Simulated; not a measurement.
# BN (F-43m): V_N-H, q = +1, part 2 of 2

Wanted: the geometry of V_N-H at charge +1 in BN (F-43m), and the states that it brings. We take a cell of 72 host atoms with 1 N taken out and 1 H put in.

Plane-wave PAW DFT, PBEsol; relaxation and single points of a defect supercell at fixed charge in a uniform background.

So far: Starting point; Geometry, PBEsol.

### Step 2. Geometry, PBEsol (continued)

Level of this step: plane-wave PAW DFT, PBEsol; relaxation of all atoms of a defect supercell at fixed charge in a uniform background.

Relaxation path:

```
step  energy less that of the first step (eV)  largest force component (eV/Å)
   1                                   0.0000                          5.0438
   2                                  -7.0586                          2.2006
   3                                  -9.1203                          1.3521
   4                                  -9.2977                          0.4705
   5                                  -9.3655                          0.6086
   6                                  -9.4731                          0.2807
   7                                  -9.4895                          0.1682
   8                                  -9.5103                          0.6111
   9                                  -9.5387                          0.2180
  10                                  -9.5359                          0.2477
  11                                  -9.5575                          0.0955
  12                                  -9.5607                          0.0472
  13                                  -9.5611                          0.0394
  14                                  -9.5615                          0.0116
  15                                  -9.5614                          0.0141
  16                                  -9.5615                          0.0116
  17                                  -9.5614                          0.0141
  18                                  -9.5614                          0.0140
  19                                  -9.5615                          0.0010
```

Relaxation steps 10, 15, 17, 18 were tried and not accepted.

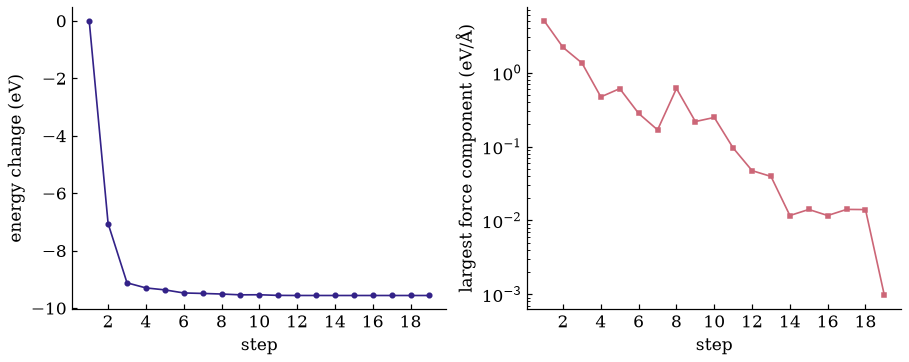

Energy and largest force along the relaxation.

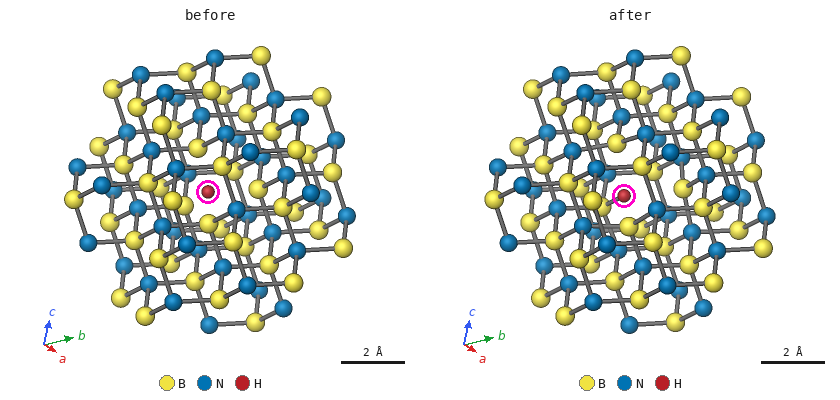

Before and after: the atoms that start within 5 Å of the centre. H72, which moves most, is ringed if it is among them.

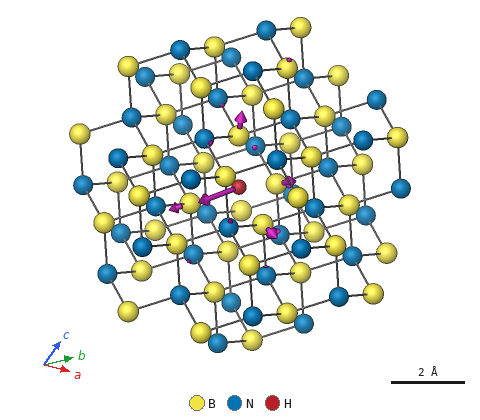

Displacements in the relaxation from the typed sites near the centre, exaggerated, the mean shift taken out; the longest in the cell stands for 0.42 Å.

The atoms that moved most (Å, from the sites as typed, ahead of the random displacement, the mean shift of all atoms taken out):

```
atom      dx      dy      dz  length
 H72  -0.179  -0.337  -0.177   0.421
 B38   0.114   0.116  -0.076   0.179
 B60  -0.064   0.108   0.107   0.165
 B44   0.105  -0.062   0.107   0.163
 B37  -0.079  -0.077  -0.078   0.135
 B33   0.021   0.024  -0.011   0.034
 N16  -0.014   0.005   0.025   0.029
 N22  -0.013   0.025  -0.003   0.028
```

The largest force component ends at 0.0010 eV/Å, within the tolerance of 0.01 eV/Å. The energy fell by 9.56 eV, counted from the randomly displaced start.

The atoms nearest to the centre after the run:

```
atom  distance (Å)
 H72         0.443
 B37         1.693
 B60         1.718
 B44         1.729
 B38         1.738
 N53         2.518
 N32         2.518
 N59         2.522
 N16         2.525
 N43         2.529
 N22         2.531
 N61         2.556
 N39         2.561
 N45         2.563
 N30         2.565
 N14         2.571
```

Neighbours of the added atoms: H72: B37 1.25, B44 1.92, B60 1.92 Å.

### Step 3. Single point on the relaxed structure

The relaxed structure is kept and the sampling changed to a 2×2×2 shifted mesh. This run also reports how far each state near the gap is spread, and the spin density at the nuclei.

The sampling is now a 2×2×2 shifted mesh.

Input file qp1_M1.point/input.yaml:

```yaml
crystal:
  checkpoint: "../qp1_M1.relax.run"
  host: checkpoint
total_charge: 1
basis:
  ecutwfc: 420
  xc_grid: 2
hamiltonian:
  xc: pbesol
kpoints:
  mp_grid: { grid: [2, 2, 2], shift: [0.5, 0.5, 0.5] }
magnetization:
  spin_polarized: true
  initial_magnetization: 1
  spin_locking: { lock_magnetization: hard }
scf:
  occupations: { method: fermi_dirac, width: 0.01 }
  max_iter: 80
output:
  forces: true
  eigenvalues: true
  charged_corrections:
    epsilon: 4.63
    static_epsilon: 6.91
    defect_position: [0.416667, 0.416667, 0.5625]
  eigenstates: { localisation: true }
  populations: true
  efg: {}
checkpoint:
  read: "../qp1_M1.relax.run"
  write: "../qp1_M1.point.run"
  compress: false
  write_wavefunctions: false
  write_every: 100000
```

Launch:

```console
> dft run input.yaml --threads 2 --pin off --max-ram 3768MiB --backend cpu --events-out ev --progress --plain --runs-dir out
```

Numbers of over 12 decimals in the logs are rounded to 6 here.

The log of the run:

```text
[...]
Warning: at least one further symmetry operation maps every atom of the structure, as the run holds it, onto an atom to within 2.48e-5 (fractional), and is not used: no operation is sought that the atoms, as the run holds them, miss by more than 2.00e-5, [...]
crystal.checkpoint: the structure is that of <dir>, a `relax` run, at its step 19: its result, under pbesol at a charge of 1 e; 72 atoms read, 0 with a starting moment; crystal.structure_sha256 for this input is
[...]
Crystal: 72 atoms, lattice volume = 421.935 Å³
Basis set: ecut = 420 eV, 8255 PW (Γ), exchange–correlation on 108×108×144 points (8 copies of the dense FFT grid, shifted against one another)
Bands: 214, of which v1, the nominal top of the filled ones, is band 142 counted from 1 (141 counted from 0)
Symmetry: 1 space group operations
[...]
k-points: 4 of 8 (time reversal used)
[...]
Starting moments: Σ|m| = 1 μB on 72 of 72 sites; this step starts from the density that it was given
[...]
iter 1 solved again at ethr=1.04e-5 eV; its pass at ethr=3.10e-3 eV (dr2=2.93e-2 eV) is discarded
[...]
SCF iter   7: F=-18861.234033 eV  HF=-18861.234033 eV  |F-HF|=4.26e-10  |Δ(HF+E_count)|=   1.90e-8  Δρ=6.00e-7 (↑6.00e-7 ↓5.79e-7)  dr2=3.32e-9  dr2_m=1.38e-10  M=1.000 μB ∫|m|=1.068 μB  ethr=3.05e-11  ⟨swp⟩=3.0  Hψ=3926  notcnv=0
SCF 1 converged in 7 iterations: F = -18861.234033 eV  dr2 = 3.32e-9
[...]
SCF converged after 7 iterations
Stability checked in part: among states of this total moment the steps that led to this state did not find it unstable. No probe was made; neither looks for a lower state of another moment (fixed_total_moment; see scf.lower_state_search)
Magnetization: 1.0000 μB (142.0000 up, 141.0000 down)
Absolute magnetization: 1.0690 μB (∫|ρ↑−ρ↓|, with the PAW one-centre terms)
[...]
Per-site moments (μB) at R_I (Å): [(9.682513995080715e-5, 0.642701), (-1.7569728057341548e-6, 0.640965), (0.000152392, 0.643057), [... 69 left out ...]
Free energy (F): -18861.234033 eV
[...]
Internal energy: -18861.234033 eV  (E = F + TS)
E sigma→0 (E₀):  -18861.234033 eV
Fermi energy:    14.123370 (↑ 14.262958, ↓ 12.575366) eV
[...]
--- Forces (eV/Å), atoms counted from 1 ---
  atom   1  B      0.02878387     0.02898920     0.06860217
  atom   2  N     -0.02737259    -0.02737669    -0.06600421
  [... 13 atoms left out ...]
  atom  16  N      0.01300670    -0.11218291    -0.13208715
  [... 15 atoms left out ...]
  atom  32  N     -0.11200369     0.01306623    -0.13191191
  [... 4 atoms left out ...]
  atom  37  B     -0.04613374    -0.04592489     0.15636659
  atom  38  B      0.10086838     0.10181283     0.04363438
  [... 4 atoms left out ...]
  atom  43  N      0.00930369     0.04043874    -0.08752159
  atom  44  B      0.05665330    -0.03443840     0.07175720
  [... 8 atoms left out ...]
  atom  53  N     -0.07337176     0.00120060     0.12530094
  [... 5 atoms left out ...]
  atom  59  N      0.04081278     0.00923296    -0.08804860
  atom  60  B     -0.03357946     0.05669894     0.07122617
  [... 11 atoms left out ...]
  atom  72  H     -0.02555304    -0.02560289    -0.04275892
  max |Σ_I F_I| component: 1.47e-4 eV/Å
--- PAW observables at the nuclei: V_zz in 10²¹ V/m², potentials from the cell's mean, atoms counted from 1 ---
  [... 30 lines on atoms farther from the defect left out ...]
  atom  16  N  V_zz =    -0.869955   η = 0.4846   by run symmetry: allowed
            electrostatic potential = -517.198330 V   contact ρ = 1401.214451 e/Å³   contact ρ_s (e/Å³): all electrons -0.021707, valence -0.023838
  [... 30 lines on atoms farther from the defect left out ...]
  atom  32  N  V_zz =    -0.870078   η = 0.4846   by run symmetry: allowed
[...]
atom  37  B  V_zz =    -0.630288   η = 0.0648   by run symmetry: allowed
[...]
atom  38  B  V_zz =    +2.229452   η = 0.0677   by run symmetry: allowed
[...]
atom  43  N  V_zz =    -0.877678   η = 0.4572   by run symmetry: allowed
[...]
atom  44  B  V_zz =    +2.044276   η = 0.1101   by run symmetry: allowed
[...]
atom  53  N  V_zz =    -0.991471   η = 0.5853   by run symmetry: allowed
[...]
atom  59  N  V_zz =    -0.877704   η = 0.4563   by run symmetry: allowed
[...]
atom  60  B  V_zz =    +2.045082   η = 0.1099   by run symmetry: allowed
[...]
atom  72  H  V_zz =    +1.167570   η = 0.0113   by run symmetry: allowed
[...]
--- Charged-cell corrections in eV (Makov–Payne, q = +1.000 e, ε = 4.630 of the electrons, 6.910 with the ions) ---
[...]
E_corr1          = +0.589293  (monopole, q²α_M/2εL)
  F Makov-Payne    = n/a  (the rows are of the electrons' constant alone; dft place-levels tells what screens the charge)
[...]
--- Band table (eV; the first three rows and the last of 8) ---
[...]
[... further k-points left out ...]
--- Löwdin populations: 72 sites ---
  site symbol       q [e]    m [muB]
     0      B      2.6938     0.0003
     1      N      5.2607     0.0001
  [... 13 atoms left out ...]
    15      N      5.2535    -0.0027
  [... 15 atoms left out ...]
    31      N      5.2535    -0.0027
  [... 4 atoms left out ...]
    36      B      2.8955     0.2401
    37      B      2.6912     0.1704
  [... 4 atoms left out ...]
    42      N      5.2527    -0.0030
    43      B      2.7017     0.1961
  [... 8 atoms left out ...]
    52      N      5.2525    -0.0022
  [... 5 atoms left out ...]
    58      N      5.2527    -0.0030
    59      B      2.7017     0.1960
  [... 11 atoms left out ...]
    71      H      0.9359     0.0196
  spilling = 0.003505 (of n_electrons = 283.000000)
```

It took 2.3 min on 2 threads of AMD EPYC 7R43, shared host; peak memory 1.6 GiB.

Under PBEsol at a 2×2×2 shifted mesh the largest force component on this structure is 0.27 eV/Å, so it isn't at rest in these settings.

States next to the filling edge at the first k-point, on the run's own zero (eigenstates.tsv). The participation number counts the atoms that a state is spread over, of 72; bands count from 0.

```
spin  band  energy (eV)  occupation  participation  largest share on  share
down   135        9.686        1.00           50.0               N24   0.04
down   136        9.964        1.00           51.6               N65   0.04
down   137        9.993        1.00           48.0               N24   0.03
down   138       10.201        1.00           46.8               N65   0.04
down   139       10.643        1.00           45.9               N18   0.04
down   140       10.750        1.00           45.8               N18   0.04
down   141       14.442        0.00           11.1               H72   0.17
down   142       15.398        0.00            8.6               B38   0.30
down   143       15.766        0.00            8.1               B44   0.23
down   144       16.462        0.00           66.2               B11   0.02
down   145       17.221        0.00           67.2               B13   0.03
  up   136        9.947        1.00           51.3               N65   0.04
  up   137        9.982        1.00           47.7               N24   0.04
  up   138       10.189        1.00           45.4               N65   0.04
  up   139       10.633        1.00           45.5               N18   0.04
  up   140       10.736        1.00           45.5               N18   0.04
  up   141       13.742        1.00           10.9               H72   0.17
  up   142       15.003        0.00            7.7               B38   0.32
  up   143       15.313        0.00            7.4               B44   0.24
  up   144       16.421        0.00           66.4               B11   0.02
  up   145       17.187        0.00           68.0               B13   0.02
  up   146       17.500        0.00           67.4               B38   0.03
```

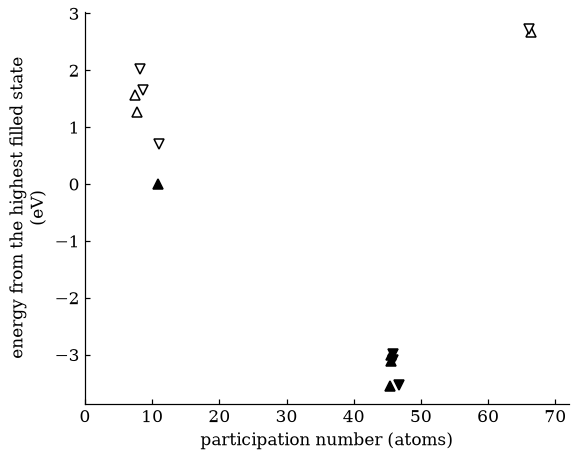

States next to the filling edge at the first k-point: energy against spread. Filled marks are occupied, open marks empty; triangles up and down are the spins.

Under PBEsol at the first k-point of a 2×2×2 shifted mesh, the highest filled state is spin up, spread over 11 of 72 atoms, and the lowest empty one, 0.70 eV above it, is spin down, spread over 11 of 72 atoms.

Valence electrons by atom (Löwdin), nearest atoms first, with the excess over far atoms of the same element, which can also hold differences between inequivalent host sites (the log counts sites from 0):

```
atom  distance from the centre (Å)  electrons  excess
 H72                          0.44      0.936       -
 B37                          1.69      2.895   0.205
 B60                          1.72      2.702   0.011
 B44                          1.73      2.702   0.011
 B38                          1.74      2.691   0.001
 N53                          2.52      5.252  -0.008
 N32                          2.52      5.253  -0.007
 N59                          2.52      5.253  -0.008
```

The largest moments in the atoms' spheres: B37 0.05, H72 0.05, B44 0.05, B60 0.05, B38 0.04, N30 0.01 μB.

Contact couplings A = (2/3) μ0 ge μB gN μN ρs / (2S h), for each element's most abundant magnetic isotope:

```
atom  isotope  distance from the centre (Å)  contact spin density (e/Å³)  A (MHz)
 H72       1H                          0.44                        0.217    143.7
 B37      11B                          1.69                        0.629    133.8
 B44      11B                          1.73                        0.200     42.5
 B60      11B                          1.72                        0.200     42.5
 B38      11B                          1.74                        0.154     32.8
 B29      11B                          3.92                       0.0736     15.6
 B13      11B                          3.93                       0.0736     15.6
 B35      11B                          3.94                       0.0414      8.8
  B5      11B                          3.93                       0.0381      8.1
 N30      14N                          2.56                        0.136      6.5
```

### Step 4. A variation

The first relaxation is repeated from another random start, with a change in its input.

Input file qp1_M1.try0/input.yaml:

```yaml
crystal:
  lattice:
    - [0.0, 1.8028977, 1.8028977]
    - [1.8028977, 0.0, 1.8028977]
    - [1.8028977, 1.8028977, 0.0]
  atoms:
    - { symbol: B, position: [0.0, 0.0, 0.0] }
    - { symbol: "N", position: [0.25, 0.25, 0.25] }
  supercell: [3, 3, 4]
  defects:
    - { vacancy: 37 }
    - { interstitial: { symbol: H, position: [0.424066, 0.394467, 0.56805] } }
total_charge: 1
basis:
  ecutwfc: 420
  xc_grid: 2
hamiltonian:
  xc: pbesol
kpoints:
  mp_grid: { grid: [1, 1, 1], shift: [0.25, 0.25, 0.25] }
magnetization:
  spin_polarized: true
  initial_magnetization: 1
  spin_locking: { lock_magnetization: hard }
scf:
  occupations: { method: gaussian, width: 0.3 }
  max_iter: 80
output:
  forces: true
  charged_corrections:
    epsilon: 4.63
    static_epsilon: 6.91
    defect_position: [0.416667, 0.416667, 0.5625]
relax:
  f_tol: 0.01
  max_steps: 40
  random_displacement: { amplitude: 0.08, seed: 9883 }
```

The log of the run:

```text
[...]
Crystal: 72 atoms, lattice volume = 421.935 Å³
Basis set: ecut = 420 eV, 8255 PW (Γ), exchange–correlation on 108×108×144 points (8 copies of the dense FFT grid, shifted against one another)
Bands: 214, of which v1, the nominal top of the filled ones, is band 142 counted from 1 (141 counted from 0)
Symmetry: 1 space group operations
k-points: 1
[...]
Starting moments: Σ|m| = 1 μB on 72 of 72 sites
[...]
SCF iter   1: F=—  HF=-18875.668799 eV  |F-HF|=—  |Δ(HF+E_count)|=         —  Δρ=7.42e-2 (↑7.33e-2 ↓7.42e-2)  dr2=7.53e1  dr2_m=1.49e-1  M=1.000 μB ∫|m|=1.002 μB  β_m=0.30  ethr=3.10e-3  ⟨swp⟩=6.0  Hψ=1972  notcnv=0
[...]
SCF iter   9: F=-18850.024453 eV  HF=-18850.024453 eV  |F-HF|=2.90e-8  |Δ(HF+E_count)|=   4.40e-7  Δρ=2.26e-6 (↑2.26e-6 ↓2.06e-6)  dr2=6.13e-8  dr2_m=1.41e-9  M=1.000 μB ∫|m|=1.052 μB  ethr=1.93e-10  ⟨swp⟩=3.0  Hψ=905  notcnv=0
SCF 1 converged in 9 iterations: F = -18850.024453 eV  dr2 = 6.13e-8
[...]
relax step   1: F+E_penalty+E_count = -18850.02445336 eV  Δ(F+E_penalty+E_count) = +0.000e0 eV  max|allowed force component| = 4.514e0 eV/Å  Δτ_max = 0.0000 Å  (9 SCF iters, dr2 threshold 2.50e-6 eV, accepted)
[...]
relax step   2: F+E_penalty+E_count = -18857.05897187 eV  Δ(F+E_penalty+E_count) = -7.035e0 eV  max|allowed force component| = 2.571e0 eV/Å  Δτ_max = 0.1353 Å  (7 SCF iters, dr2 threshold 1.00e-4 eV, accepted)
[...]
atom  38  B     -0.00218866    -0.00165850    -0.00206087
  atom  39  N     -0.00158075    -0.00160833     0.00172162
  [... 3 atoms left out ...]
  atom  43  N     -0.00001008    -0.00060842     0.00156390
  atom  44  B     -0.00116540     0.00265722     0.00126934
  atom  45  N      0.00147701    -0.00029783     0.00079466
  [... 13 atoms left out ...]
  atom  59  N     -0.00085383    -0.00026937     0.00141461
  atom  60  B      0.00257885    -0.00103077     0.00149730
  atom  61  N     -0.00017867     0.00101372    -0.00006515
  [... 10 atoms left out ...]
  atom  72  H     -0.00243842    -0.00314328    -0.00601474
  max |Σ_I F_I| component: 1.68e-6 eV/Å
--- Charged-cell corrections in eV (Makov–Payne, q = +1.000 e, ε = 6.910) ---
[...]
E_corr1          = +0.394852  (monopole, q²α_M/2εL)
[...]
--- Band table (eV) ---
[...]
--- Relaxed structure (11 steps of the walk, 9 accepted, 0 SCFs on fresh bases) ---
  F+E_penalty+E_count = -18859.62725965 eV   max|allowed force component| = 6.015e-3 eV/Å
  atoms:
    - { symbol: B, position: [0.000273, 0.000624, -0.000279] }
    - { symbol: N, position: [0.083434, 0.083787, 0.062837] }
    [... 34 atoms left out ...]
    - { symbol: B, position: [0.326034, 0.326387, 0.489298] }
    - { symbol: B, position: [0.325364, 0.325713, 0.766829] }
    - { symbol: N, position: [0.416658, 0.417010, 0.814396] }
    [... 3 atoms left out ...]
    - { symbol: N, position: [0.418443, 0.751751, 0.310201] }
    - { symbol: B, position: [0.327771, 0.695510, 0.488394] }
    - { symbol: N, position: [0.418183, 0.748927, 0.561076] }
    [... 13 atoms left out ...]
    - { symbol: N, position: [0.751396, 0.418796, 0.310204] }
    - { symbol: B, position: [0.695154, 0.328122, 0.488398] }
    - { symbol: N, position: [0.748582, 0.418533, 0.561075] }
    [... 10 atoms left out ...]
    - { symbol: H, position: [0.392149, 0.392454, 0.615908] }
[key lines of the parts left out:]
SCF converged after 6 iterations
Magnetization: 1.0000 μB (142.0000 up, 141.0000 down)
Free energy (F): -18859.627260 eV
Fermi energy:    14.056082 (↑ 14.368468, ↓ 12.562503) eV
```

Elapsed: 4.5 min, on 2 threads; peak memory 1.3 GiB; 8.4 min of CPU time.

The run converged with other settings, drawn as a test and not checked for convergence; the results below rest on the first set.

What was changed: wide smearing.

Its energy stands 0.012 eV below that of the sound run.

From the caveats of place-levels on the PBEsol run of this state at a 2×2×2 shifted mesh, each cut to its opening words:

- charge +1 (1 μB): how wide its charge is, is not read beside other atoms or cores, and a band state would take no correction
- charge +1 (1 μB): its alignment with the host at atomic sites is doubtful: the mean over the far sites moves by -0.0831 eV from their farther parts to their nearer, more than [...]

### Step 5. What came out

| Item | Value |
| --- | --- |
| charge | +1 |
| total moment | 1.00 μB, locked in the input |
| energy gained in the first finished relaxation of this state as set up | 9.56 eV, from the start as set up |
| largest displacement from the places given at the start | 0.42 Å |
| atoms nearest to the centre | H 0.44, B 1.69, B 1.72, B 1.73, B 1.74, N 2.52, N 2.52, N 2.52, N 2.53, N 2.53, N 2.53, N 2.56, N 2.56, N 2.56 Å |
| correction by place-levels, image charge and alignment (PBEsol) | 0.13 eV |
| highest filled state at the first k-point | spin up, spread over 11 of 72 atoms |
| lowest empty state at the first k-point | 0.70 eV above it, spin down, spread over 11 of 72 atoms |

At charge +1 the cell relaxes by 9.56 eV from its start (a figure that depends in part on that start) in its first finished relaxation; after the last one (PBEsol) atoms stand up to 0.42 Å from the places given at the start; at the first k-point the highest filled state is spread over 11 of 72 atoms and the lowest empty one lies 0.70 eV above it. place-levels (PBEsol) holds charge +1 at 1 μB, and puts (+2/+1) at 2.07 eV and (+1/0) at 2.51 eV above the valence top, with a gap of 4.26 eV. The energy fell by 9.561 eV from the randomly displaced start; against the sites as typed, H72 ends farthest off, by 0.42 Å, once the mean shift is taken out. Keep in mind: the images are only 7.6 Å apart; PBEsol makes the gap too small and tends to spread out bound carriers; force components of up to 0.27 eV/Å remain in a run at the final settings.

[Logs are printed without paths, hosts, clocks, repeated set-up lines and the standing remarks that a program may print on its own settings, such as how far it seeks lower states.]

[Hosts, paths, dates, database ids (printed as entryN), source tags and the programs' standing remarks are cut or masked in the printed files.]

[A defect's name tells the site on which it was built; relaxed atoms can leave that site.]

[For some hosts the program warned that the k-mesh of the response run may be too coarse for force constants and the static dielectric constant; such warnings are not shown here.]
